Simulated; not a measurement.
# MnNiSi: which moments are parallel?

MnNiSi, orthorhombic, space group Pnma (No. 62). Collinear spins, PBEsol. Red arrows stand for moments up, blue ones for moments down; the arrows' direction in space is only a way to draw them. Other atoms are drawn small. Thin lines mark a cell that repeats in the calculation.

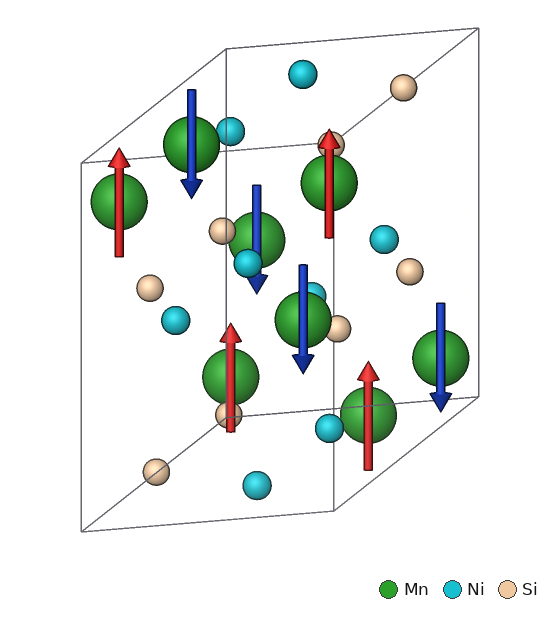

The Mn atoms carry 2.48 to 2.64 μB each, as the program attributes them to the atoms. Counted once each, as many moments point up as down, so the order is antiferromagnetic. One run doesn't tell whether another order has a lower energy.

Measured cost: 4.3 min on 8 threads of Arm Neoverse N1, shared host (SCF, PBEsol, spin-polarised, MnSiNi, 24 atoms, k-mesh 6×6×6, cutoff 420 eV).
